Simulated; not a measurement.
# AcBr3: band edges against volume, part 3 of 4

How does the volume move the gap of AcBr3?

DFT PBEsol, scalar-relativistic, plane waves, PAW.

So far, gap on the ground-state mesh (eV): step 2 (the cell as tabulated) 4.02; step 3 (curvature at the band edges) 4.02; step 4 (another volume, V/V0 1.05) 4.03.

The database entry behind the starting cell is an old determination (1948), so it need not match the best structure at ambient conditions.

## 7. Another volume, V/V0 1.025

The next volume of the series.

The cell differs from the one that the last finished run ended in (a 8.280 → 8.137 Å, b 8.280 → 8.137 Å, c 4.678 → 4.729 Å).

Contents of input.yaml:

```yaml
crystal:
  lattice:
    - [8.1366972345, 0.0, 0.0]
    - [-4.0683486173, 7.046586508, 0.0]
    - [0.0, 0.0, 4.7287620884]
  atoms:
    - { symbol: Ac, position: [0.3333333333, 0.6666666667, 0.25] }
    - { symbol: Ac, position: [0.6666666667, 0.3333333333, 0.75] }
    - { symbol: Br, position: [0.3868378523, 0.301079686, 0.25] }
    - { symbol: Br, position: [0.0857581664, 0.3868378523, 0.75] }
    - { symbol: Br, position: [0.698920314, 0.0857581664, 0.25] }
    - { symbol: Br, position: [0.6131621477, 0.698920314, 0.75] }
    - { symbol: Br, position: [0.9142418336, 0.6131621477, 0.25] }
    - { symbol: Br, position: [0.301079686, 0.9142418336, 0.75] }
kpoints:
  mp_grid: { grid: [3, 3, 6] }
hamiltonian:
  xc: pbesol
scf:
  occupations: { method: gaussian, width: 0.02 }
output:
  forces: true
  stress: true
  eigenvalues: true
relax:
  adjacent_minimum: "off"
  f_tol: 0.001
  max_steps: 60
  cell: { stress_tol: 0.02, fix: [volume] }
```

Launch:

```sh
$ dft run input.yaml --threads 4 --pin off --max-ram 9216MiB --backend cpu --events-out ev --progress --plain --runs-dir out
```

Numbers of over 12 decimals in the logs are rounded to 6 here.

What it wrote:

```text
[...]
Crystal: 8 atoms, lattice volume = 271.128 Å³
Basis set: ecut = 590 eV, 8869 PW (Γ), exchange–correlation on 150×150×90 points (8 copies of the dense FFT grid, shifted against one another)
Bands: 51, of which v1, the nominal top of the filled ones, is band 42 counted from 1 (41 counted from 0)
Symmetry: 12 space group operations
[...]
k-points: 12 of 54
[...]
- [0.0, 0.0, 4.667297]
  atoms:
    - { symbol: Ac, position: [0.333333, 0.666667, 0.25] }
    - { symbol: Ac, position: [0.666667, 0.333333, 0.75] }
    - { symbol: Br, position: [0.390488, 0.304391, 0.25] }
    - { symbol: Br, position: [0.086097, 0.390488, 0.75] }
    - { symbol: Br, position: [0.695609, 0.086097, 0.25] }
    - { symbol: Br, position: [0.609512, 0.695609, 0.75] }
    - { symbol: Br, position: [0.913903, 0.609512, 0.25] }
    - { symbol: Br, position: [0.304391, 0.913903, 0.75] }
[key lines of the parts left out:]
SCF converged after 5 iterations
Free energy (F): -48152.404618 eV
Fermi energy:    6.713099 eV
P = ⅓ Tr σ = -0.9370 GPa (-9.370 kbar)
```

Run time: 39 s. Hardware: 4 threads of Arm Neoverse V1, shared host; peak memory 1.4 GiB; 2.5 min of CPU time.

Step by step:

| step | energy less that of the first step (eV) | largest force component (eV/Å) | pressure (GPa) | volume (Å³) |
| --- | --- | --- | --- | --- |
| 1 | 0.0000 | 0.0941 | -1.41 | 271.13 |
| 2 | -0.0115 | 0.0092 | -0.95 | 271.13 |
| 3 | -0.0124 | 0.0064 | -0.93 | 271.13 |
| 4 | -0.0127 | 0.0038 | -0.94 | 271.13 |
| 5 | -0.0127 | 0.0008 | -0.94 | 271.13 |
| 6* | -0.0127 | 0.0008 | -0.94 | 271.13 |

Relaxation steps marked * repeat the geometry before them on a plane-wave basis chosen anew for their cell, so energy and pressure can jump there.

The run keeps the 12 symmetry operations that it works with, so distortions that break them were not tested.

| conventional cell, symmetrised | before | after | change |
| --- | --- | --- | --- |
| a (Å) | 8.137 | 8.190 | +0.7 % |
| b (Å) | 8.137 | 8.190 | +0.7 % |
| c (Å) | 4.729 | 4.667 | -1.3 % |
| volume (Å³/atom) | 33.89 | 33.89 | -0.0 % |

The atoms that moved most (Å, as changes of fractional coordinates times the final cell):

| atom | dx | dy | dz | length |
| --- | --- | --- | --- | --- |
| Br8 | 0.029 | -0.002 | 0.000 | 0.029 |
| Br4 | -0.012 | 0.026 | 0.000 | 0.029 |
| Br3 | 0.016 | 0.023 | 0.000 | 0.029 |
| Br5 | -0.029 | 0.002 | 0.000 | 0.029 |
| Br6 | -0.016 | -0.023 | 0.000 | 0.029 |
| Br7 | 0.012 | -0.026 | 0.000 | 0.029 |

Final coordinates:

```cif
data_structure
_symmetry_space_group_name_H-M 'P 1'
_symmetry_Int_Tables_number 1
_cell_length_a 8.1901
_cell_length_b 8.1901
_cell_length_c 4.6673
_cell_angle_alpha 90.000
_cell_angle_beta 90.000
_cell_angle_gamma 120.000
_cell_volume 271.13
loop_
_atom_site_label
_atom_site_type_symbol
_atom_site_fract_x
_atom_site_fract_y
_atom_site_fract_z
_atom_site_occupancy
Ac1 Ac 0.33333 0.66667 0.25000 1
Ac2 Ac 0.66667 0.33333 0.75000 1
Br3 Br 0.39049 0.30439 0.25000 1
Br4 Br 0.08610 0.39049 0.75000 1
Br5 Br 0.69561 0.08610 0.25000 1
Br6 Br 0.60951 0.69561 0.75000 1
Br7 Br 0.91390 0.60951 0.25000 1
Br8 Br 0.30439 0.91390 0.75000 1
```

The relaxation ends with a largest force component of 7.5e-4 eV/Å.

## 8. Band mesh and path, V/V0 1.025

Contents of input.yaml:

```yaml
crystal:
  lattice:
    - [8.1900989918, 0.0, 0.0]
    - [-4.0950494959, 7.0928337864, 0.0]
    - [0.0, 0.0, 4.6672974001]
  atoms:
    - { symbol: Ac, position: [0.3333333333, 0.6666666667, 0.25] }
    - { symbol: Ac, position: [0.6666666667, 0.3333333333, 0.75] }
    - { symbol: Br, position: [0.3904884638, 0.304391025, 0.25] }
    - { symbol: Br, position: [0.0860974388, 0.3904884638, 0.75] }
    - { symbol: Br, position: [0.695608975, 0.0860974388, 0.25] }
    - { symbol: Br, position: [0.6095115362, 0.695608975, 0.75] }
    - { symbol: Br, position: [0.9139025612, 0.6095115362, 0.25] }
    - { symbol: Br, position: [0.304391025, 0.9139025612, 0.75] }
kpoints:
  mp_grid: { grid: [3, 3, 6] }
  band_path:
    path:
      - [[0.0, 0.0, 0.0], [0.5, 0.0, 0.0], [0.33333333, 0.33333333, 0.0], [0.0, 0.0, 0.0], [0.0, 0.0, 0.5], [0.5, 0.0, 0.5], [0.33333333, 0.33333333, 0.5], [0.0, 0.0, 0.5]]
      - [[0.5, 0.0, 0.5], [0.5, 0.0, 0.0]]
      - [[0.33333333, 0.33333333, 0.5], [0.33333333, 0.33333333, 0.0]]
    npoints: 8
hamiltonian:
  xc: pbesol
scf:
  occupations: { method: gaussian, width: 0.01 }
  n_extra_bands: 14
output:
  eigenvalues: true
  boltztrap: { nscf_kmesh: [6, 6, 8] }
checkpoint:
  read: start.run
  write: ck
  compress: false
  write_wavefunctions: false
  write_every: 100000
```

What it wrote:

```text
[...]
Crystal: 8 atoms, lattice volume = 271.128 Å³
Basis set: ecut = 590 eV, 8875 PW (Γ)
Bands: 56, of which v1, the nominal top of the filled ones, is band 42 counted from 1 (41 counted from 0)
Symmetry: 12 space group operations
[...]
k-points: 12 of 54
[...]
--- Band table (eV; the first three rows and the last of 12) ---
  k-point 0: bands = [... 38 lower, 4.2402, 4.6208, 4.7060, 4.7060, 8.7201, 9.2906, 9.2906, 9.4186, ... 10 higher]
  k-point 1: bands = [... 38 lower, 4.1872, 4.2040, 4.5539, 4.5539, 8.9182, 9.2812, 9.2812, 9.9405, ... 10 higher]
  k-point 2: bands = [... 38 lower, 4.0293, 4.0448, 4.3577, 4.3577, 9.4006, 9.5418, 9.5418, 10.0755, ... 10 higher]
  k-point 11: bands = [... 38 lower, 4.2948, 4.2948, 4.4054, 4.4054, 9.9900, 9.9900, 10.1086, 10.1086, ... 10 higher]
[key lines of the parts left out:]
SCF converged after 3 iterations
Free energy (F): -48152.404615 eV
Fermi energy:    6.713074 eV
```

Wall time 38 s (4 threads); peak memory 1.7 GiB.

The electronic bands at the labelled points (eV, zero at the Fermi level of the run; v1 is the highest filled band, c1 the lowest empty one):

| point | v4 | v3 | v2 | v1 | c1 | c2 | c3 | c4 |
| --- | --- | --- | --- | --- | --- | --- | --- | --- |
| Γ | -2.47 | -2.09 | -2.01 | -2.01 | 2.01 | 2.58 | 2.58 | 2.71 |
| M | -2.59 | -2.55 | -2.30 | -2.00 | 2.33 | 2.47 | 2.68 | 2.91 |
| K | -2.70 | -2.37 | -2.16 | -2.16 | 2.49 | 2.49 | 2.62 | 2.75 |
| Γ | -2.47 | -2.09 | -2.01 | -2.01 | 2.01 | 2.58 | 2.58 | 2.71 |
| A | -2.48 | -2.48 | -2.48 | -2.48 | 3.45 | 3.45 | 3.45 | 3.45 |
| L | -2.45 | -2.45 | -2.28 | -2.28 | 3.10 | 3.10 | 3.49 | 3.49 |
| H | -2.42 | -2.42 | -2.31 | -2.31 | 3.28 | 3.28 | 3.40 | 3.40 |
| A | -2.48 | -2.48 | -2.48 | -2.48 | 3.45 | 3.45 | 3.45 | 3.45 |
| jump to L | -2.45 | -2.45 | -2.28 | -2.28 | 3.10 | 3.10 | 3.49 | 3.49 |
| M | -2.59 | -2.55 | -2.30 | -2.00 | 2.33 | 2.47 | 2.68 | 2.91 |
| jump to H | -2.42 | -2.42 | -2.31 | -2.31 | 3.28 | 3.28 | 3.40 | 3.40 |
| K | -2.70 | -2.37 | -2.16 | -2.16 | 2.49 | 2.49 | 2.62 | 2.75 |

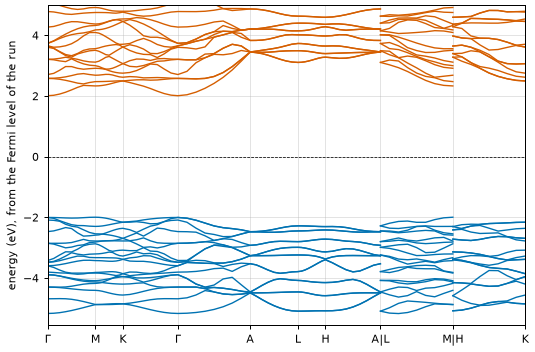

Electronic bands along the path; lines of filled and empty bands in two colours.

The path shows a nearly direct (within 0.01 eV) gap of 4.01 eV (valence top at M, conduction bottom at Γ).

## 9. Effective masses, V/V0 1.025

input.yaml, the sections that differ from step 8:

```yaml
kpoints:
  mp_grid: { grid: [3, 3, 6] }
output:
  eigenvalues: true
  eigenstates:
    kpoints:
      - [0.0, 0.0, 0.0]
      - [0.010427958, -0.005213979, 0.0]
      - [0.0, 0.009030876, 0.0]
      - [0.0, 0.0, 0.005942588]
      - [0.00737368, 0.002698954, 0.0]
      - [0.00737368, -0.010072634, 0.0]
      - [0.00737368, -0.00368684, 0.004202044]
      - [0.00737368, -0.00368684, -0.004202044]
      [... 151 more points cut here ...]
# crystal, hamiltonian, scf, checkpoint: as in step 8
```

What it wrote:

```text
[...]
Crystal: 8 atoms, lattice volume = 271.128 Å³
Basis set: ecut = 590 eV, 8875 PW (Γ)
Bands: 56, of which v1, the nominal top of the filled ones, is band 42 counted from 1 (41 counted from 0)
Symmetry: 12 space group operations
[...]
k-points: 12 of 54
[...]
--- Band table (eV; the first three rows and the last of 12) ---
  k-point 0: bands = [... 38 lower, 4.2402, 4.6208, 4.7060, 4.7060, 8.7201, 9.2906, 9.2906, 9.4186, ... 10 higher]
  k-point 1: bands = [... 38 lower, 4.1872, 4.2040, 4.5539, 4.5539, 8.9182, 9.2812, 9.2812, 9.9405, ... 10 higher]
  k-point 2: bands = [... 38 lower, 4.0293, 4.0448, 4.3577, 4.3577, 9.4006, 9.5418, 9.5418, 10.0755, ... 10 higher]
  k-point 11: bands = [... 38 lower, 4.2948, 4.2948, 4.4054, 4.4054, 9.9900, 9.9900, 10.1086, 10.1086, ... 10 higher]
[key lines of the parts left out:]
SCF converged after 3 iterations
Free energy (F): -48152.404615 eV
Fermi energy:    6.713074 eV
```

Elapsed: 78 s, on 4 threads; peak memory 2.7 GiB.

Principal masses from central differences at 0.008 and 0.03 1/Å; none where several bands meet, where no mass tensor could be fitted or where the gap at the point is too small for a parabola. Band extrema:

| band | point | k1 | k2 | k3 | valleys in the zone | degeneracy | E - E_VBM (eV) | direct gap there (eV) | m1 (m_e) | m2 (m_e) | m3 (m_e) | DOS mass of one valley (m_e) | conductivity mass (m_e) | non-parabolicity (1/eV) |
| --- | --- | --- | --- | --- | --- | --- | --- | --- | --- | --- | --- | --- | --- | --- |
| conduction | Γ | 0 | 0 | 0 | 1 | 1 | 4.006 | 4.014 | 0.843 | 0.843 | 0.869 | 0.852 | 0.852 | - |
| valence | M | 0 | -0.5 | 0 | 3 | 1 | 0 | 4.328 | 1.09 | 1.31 | 2.52 | 1.53 | 1.44 | - |
| valence | Γ | 0 | 0 | 0 | 1 | 2 | -0.0081 | 4.014 | - | - | - | - | - | - |

At V/V0 = 1.025 the gap is 4.01 eV, from M to Γ, against 4.01 eV (M to Γ) at 1.05.

## 10. Another volume, V/V0 0.975

The next volume of the series.

The cell differs from the one that the last finished run ended in (a 8.190 → 8.002 Å, b 8.190 → 8.002 Å, c 4.667 → 4.651 Å).

Contents of input.yaml:

```yaml
crystal:
  lattice:
    - [8.0021816627, 0.0, 0.0]
    - [-4.0010908314, 6.9300926056, 0.0]
    - [0.0, 0.0, 4.6505863719]
  atoms:
    - { symbol: Ac, position: [0.3333333333, 0.6666666667, 0.25] }
    - { symbol: Ac, position: [0.6666666667, 0.3333333333, 0.75] }
    - { symbol: Br, position: [0.3868378523, 0.301079686, 0.25] }
    - { symbol: Br, position: [0.0857581664, 0.3868378523, 0.75] }
    - { symbol: Br, position: [0.698920314, 0.0857581664, 0.25] }
    - { symbol: Br, position: [0.6131621477, 0.698920314, 0.75] }
    - { symbol: Br, position: [0.9142418336, 0.6131621477, 0.25] }
    - { symbol: Br, position: [0.301079686, 0.9142418336, 0.75] }
kpoints:
  mp_grid: { grid: [3, 3, 6] }
hamiltonian:
  xc: pbesol
scf:
  occupations: { method: gaussian, width: 0.02 }
output:
  forces: true
  stress: true
  eigenvalues: true
relax:
  adjacent_minimum: "off"
  f_tol: 0.001
  max_steps: 60
  cell: { stress_tol: 0.02, fix: [volume] }
```

What it wrote:

```text
[...]
Crystal: 8 atoms, lattice volume = 257.902 Å³
Basis set: ecut = 590 eV, 8323 PW (Γ), exchange–correlation on 144×144×90 points (8 copies of the dense FFT grid, shifted against one another)
Bands: 51, of which v1, the nominal top of the filled ones, is band 42 counted from 1 (41 counted from 0)
Symmetry: 12 space group operations
[...]
k-points: 12 of 54
[...]
atoms:
    - { symbol: Ac, position: [0.333333, 0.666667, 0.250000] }
    - { symbol: Ac, position: [0.666667, 0.333333, 0.750000] }
    - { symbol: Br, position: [0.383347, 0.297832, 0.250000] }
    - { symbol: Br, position: [0.085515, 0.383347, 0.750000] }
    - { symbol: Br, position: [0.702168, 0.085515, 0.250000] }
    - { symbol: Br, position: [0.616653, 0.702168, 0.750000] }
    - { symbol: Br, position: [0.914485, 0.616653, 0.250000] }
    - { symbol: Br, position: [0.297832, 0.914485, 0.750000] }
[key lines of the parts left out:]
SCF converged after 5 iterations
Free energy (F): -48152.432846 eV
Fermi energy:    7.290121 eV
P = ⅓ Tr σ = 0.3168 GPa (3.168 kbar)
```

Elapsed: 31 s, on 4 threads; peak memory 1.3 GiB; 1.9 min of CPU time.

The steps of the relaxation:

| step | energy less that of the first step (eV) | largest force component (eV/Å) | pressure (GPa) | volume (Å³) |
| --- | --- | --- | --- | --- |
| 1 | 0.0000 | 0.1039 | 0.73 | 257.90 |
| 2 | -0.0083 | 0.0204 | 0.23 | 257.90 |
| 3 | -0.0087 | 0.0008 | 0.31 | 257.90 |
| 4 | -0.0087 | 0.0005 | 0.32 | 257.90 |
| 5* | -0.0087 | 0.0005 | 0.32 | 257.90 |

Relaxation steps marked * repeat the geometry before them on a plane-wave basis chosen anew for their cell, so energy and pressure can jump there.

The run keeps the 12 symmetry operations that it works with, so distortions that break them were not tested.

| conventional cell, symmetrised | before | after | change |
| --- | --- | --- | --- |
| a (Å) | 8.002 | 8.007 | +0.1 % |
| b (Å) | 8.002 | 8.007 | +0.1 % |
| c (Å) | 4.651 | 4.645 | -0.1 % |
| volume (Å³/atom) | 32.24 | 32.24 | -0.0 % |

The atoms that moved most (Å, as changes of fractional coordinates times the final cell):

| atom | dx | dy | dz | length |
| --- | --- | --- | --- | --- |
| Br4 | 0.012 | -0.024 | 0.000 | 0.027 |
| Br3 | -0.015 | -0.023 | 0.000 | 0.027 |
| Br5 | 0.027 | -0.002 | 0.000 | 0.027 |
| Br8 | -0.027 | 0.002 | 0.000 | 0.027 |
| Br6 | 0.015 | 0.023 | 0.000 | 0.027 |
| Br7 | -0.012 | 0.024 | 0.000 | 0.027 |

The relaxation ends with a largest force component of 5.3e-4 eV/Å.

## 11. Bands over the whole zone, V/V0 0.975

Contents of input.yaml:

```yaml
crystal:
  lattice:
    - [8.0072314954, 0.0, 0.0]
    - [-4.0036157477, 6.934465889, 0.0]
    - [0.0, 0.0, 4.6447223532]
  atoms:
    - { symbol: Ac, position: [0.3333333333, 0.6666666667, 0.25] }
    - { symbol: Ac, position: [0.6666666667, 0.3333333333, 0.75] }
    - { symbol: Br, position: [0.3833467737, 0.2978315303, 0.25] }
    - { symbol: Br, position: [0.0855152435, 0.3833467737, 0.75] }
    - { symbol: Br, position: [0.7021684697, 0.0855152435, 0.25] }
    - { symbol: Br, position: [0.6166532263, 0.7021684697, 0.75] }
    - { symbol: Br, position: [0.9144847565, 0.6166532263, 0.25] }
    - { symbol: Br, position: [0.2978315303, 0.9144847565, 0.75] }
kpoints:
  mp_grid: { grid: [3, 3, 6] }
  band_path:
    path:
      - [[0.0, 0.0, 0.0], [0.5, 0.0, 0.0], [0.33333333, 0.33333333, 0.0], [0.0, 0.0, 0.0], [0.0, 0.0, 0.5], [0.5, 0.0, 0.5], [0.33333333, 0.33333333, 0.5], [0.0, 0.0, 0.5]]
      - [[0.5, 0.0, 0.5], [0.5, 0.0, 0.0]]
      - [[0.33333333, 0.33333333, 0.5], [0.33333333, 0.33333333, 0.0]]
    npoints: 8
hamiltonian:
  xc: pbesol
scf:
  occupations: { method: gaussian, width: 0.01 }
  n_extra_bands: 14
output:
  eigenvalues: true
  boltztrap: { nscf_kmesh: [6, 6, 8] }
checkpoint:
  read: start.run
  write: ck
  compress: false
  write_wavefunctions: false
  write_every: 100000
```

What it wrote:

```text
[...]
Crystal: 8 atoms, lattice volume = 257.902 Å³
Basis set: ecut = 590 eV, 8323 PW (Γ)
Bands: 56, of which v1, the nominal top of the filled ones, is band 42 counted from 1 (41 counted from 0)
Symmetry: 12 space group operations
[...]
k-points: 12 of 54
[...]
--- Band table (eV; the first three rows and the last of 12) ---
  k-point 0: bands = [... 38 lower, 4.7305, 5.2751, 5.3144, 5.3144, 9.2658, 9.9709, 9.9709, 10.1640, ... 10 higher]
  k-point 1: bands = [... 38 lower, 4.6942, 4.7978, 5.1394, 5.1394, 9.4847, 9.9283, 9.9283, 10.5386, ... 10 higher]
  k-point 2: bands = [... 38 lower, 4.6105, 4.6105, 4.9027, 4.9027, 9.9992, 10.1585, 10.1585, 10.6891, ... 10 higher]
  k-point 11: bands = [... 38 lower, 4.8843, 4.8843, 4.9797, 4.9797, 10.7573, 10.7573, 10.7824, 10.7824, ... 10 higher]
[key lines of the parts left out:]
SCF converged after 3 iterations
Free energy (F): -48152.432842 eV
Fermi energy:    7.290095 eV
```

Elapsed: 32 s, on 4 threads; peak memory 1.6 GiB.

## 12. Curvature at the band edges, V/V0 0.975

input.yaml, the sections that differ from step 11:

```yaml
kpoints:
  mp_grid: { grid: [3, 3, 6] }
output:
  eigenvalues: true
  eigenstates:
    kpoints:
      - [0.0, 0.0, 0.0]
      - [0.010195124, -0.005097562, 0.0]
      - [0.0, 0.008829236, 0.0]
      - [0.0, 0.0, 0.005913844]
      - [0.007209041, 0.002638692, 0.0]
      - [0.007209041, -0.009847733, 0.0]
      - [0.007209041, -0.003604521, 0.004181719]
      - [0.007209041, -0.003604521, -0.004181719]
      [... 151 more points cut here ...]
# crystal, hamiltonian, scf, checkpoint: as in step 11
```

What it wrote:

```text
[...]
Crystal: 8 atoms, lattice volume = 257.902 Å³
Basis set: ecut = 590 eV, 8323 PW (Γ)
Bands: 56, of which v1, the nominal top of the filled ones, is band 42 counted from 1 (41 counted from 0)
Symmetry: 12 space group operations
[...]
k-points: 12 of 54
[...]
--- Band table (eV; the first three rows and the last of 12) ---
  k-point 0: bands = [... 38 lower, 4.7305, 5.2751, 5.3144, 5.3144, 9.2658, 9.9709, 9.9709, 10.1640, ... 10 higher]
  k-point 1: bands = [... 38 lower, 4.6942, 4.7978, 5.1394, 5.1394, 9.4847, 9.9283, 9.9283, 10.5386, ... 10 higher]
  k-point 2: bands = [... 38 lower, 4.6105, 4.6105, 4.9027, 4.9027, 9.9992, 10.1585, 10.1585, 10.6891, ... 10 higher]
  k-point 11: bands = [... 38 lower, 4.8843, 4.8843, 4.9797, 4.9797, 10.7573, 10.7573, 10.7824, 10.7824, ... 10 higher]
[key lines of the parts left out:]
SCF converged after 3 iterations
Free energy (F): -48152.432842 eV
Fermi energy:    7.290095 eV
```

Elapsed: 65 s, on 4 threads; peak memory 2.5 GiB.

Principal masses from central differences at 0.008 and 0.03 1/Å; none where several bands meet, where no mass tensor could be fitted or where the gap at the point is too small for a parabola. Band extrema:

| band | point | k1 | k2 | k3 | valleys in the zone | degeneracy | E - E_VBM (eV) | direct gap there (eV) | m1 (m_e) | m2 (m_e) | m3 (m_e) | DOS mass of one valley (m_e) | conductivity mass (m_e) | non-parabolicity (1/eV) |
| --- | --- | --- | --- | --- | --- | --- | --- | --- | --- | --- | --- | --- | --- | --- |
| conduction | Γ | 0 | 0 | 0 | 1 | 1 | 3.951 | 3.951 | 0.707 | 0.707 | 0.788 | 0.733 | 0.732 | - |
| valence | Γ | 0 | 0 | 0 | 1 | 2 | 0 | 3.951 | - | - | - | - | - | - |
| valence | M | 0 | -0.5 | 0 | 3 | 1 | -0.0258 | 4.364 | 1.12 | 1.22 | 4.61 | 1.85 | 1.56 | - |

At V/V0 = 0.975 the gap is 3.95 eV, from Γ to Γ, against 4.01 eV (M to Γ) at 1.025.

[end of part 3 of 4]

[Launcher and loader lines and one remark on files are left out of these logs.]

[Logs are printed without paths, hosts, clocks, repeated set-up lines and the standing remarks that a program may print on its own settings, such as how far it seeks lower states.]

[Hosts, paths, dates, database ids (printed as entryN), source tags and the programs' standing remarks are cut or masked in the printed files.]
